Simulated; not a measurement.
# Formation energy of Se_O in La₂O₃

Se on an O site (Se_O) in La₂O₃ (P3̄m1), in a supercell of 90 atoms. The energies are PBEsol results of an electronic-structure code. Formation energies are given with chemical potentials of the pure elements. For O that is the O-rich limit. Other conditions shift all charge states alike, by an amount that depends on the compounds of Se too. The solid line is the lowest formation energy, dotted lines continue each charge state, and the slope is the charge.

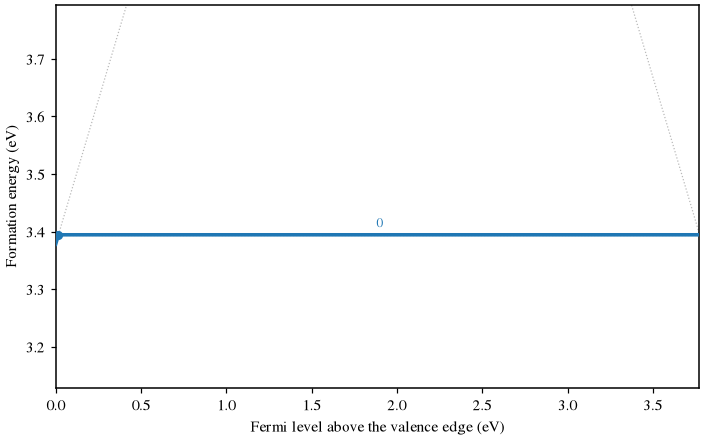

**Which charge state is the lowest with the Fermi level 1.5 eV above the valence edge, and what does the defect cost there?** 0, at 3.39 eV.

**Where is the level ε(+1/0)?** 0.02 eV above the valence edge, which is 3.76 eV below the conduction edge.

**Does it act as a donor or an acceptor when the Fermi level is in the middle of the gap?** Neither: it is neutral there.

Levels within about 0.2 eV of a band edge can't be told from shallow ones in a cell of 90 atoms. Charge states from +1 to −1 were run. The corrections for finite cell size reach 0.22 eV. The gap of 3.77 eV is that of PBEsol, which is as a rule too small; with a hybrid functional levels can move by an eV or more too. Se is taken from the pure element. If one of its compounds is more stable under these conditions, the defect costs more, by the same amount in every charge state.

Values given without a source come from calculations.

Measured cost of this study's runs, whether or not they are used above, all on 4 threads of Arm Neoverse V1, shared host:

| run | level | formula | atoms | charge | k-mesh | cutoff | runs | wall time |
| --- | --- | --- | --- | --- | --- | --- | --- | --- |
| relaxation of atoms | PBEsol, spin-polarised | La36SeO53 | 90 | -1 | 1×1×1 | 420 eV | 1 | 12 min |
| relaxation of atoms | PBEsol | La36SeO53 | 90 | 0 | 1×1×1 | 420 eV | 1 | 5.1 min |
| relaxation of atoms | PBEsol, spin-polarised | La36SeO53 | 90 | +1 | 1×1×1 | 420 eV | 1 | 20 min |
| relaxation of atoms | PBEsol | La2O3 | 5 in the unit cell | 0 | 1×1×1 | 420 eV | 1 | 62 s |
| SCF and bands | PBEsol | La2O3 | 5 | 0 | 8×8×5 | 420 eV | 2 | 4.8 to 5.2 s each |
| SCF and fields at the nuclei, from a saved state | PBEsol, spin-polarised | La36SeO53 | 90 | -1 | 2×2×2 | 420 eV | 1 | 15 min |
| SCF, from a saved state | PBEsol | La36SeO53 | 90 | 0 | 2×2×2 | 420 eV | 3 | 8.2 to 11 min each |
| SCF and fields at the nuclei, from a saved state | PBEsol, spin-polarised | La36SeO53 | 90 | +1 | 2×2×2 | 420 eV | 1 | 14 min |
| SCF | PBEsol | La2O3 | 90 | 0 | 2×2×2 | 420 eV | 1 | 2.2 min |
| place-levels (post-processing) | PBEsol | La36SeO53 | 90 | 0 | – | – | 1 | 0.48 s |

Each time is that of one step. Some steps read the files of earlier runs, which need not all be listed here.
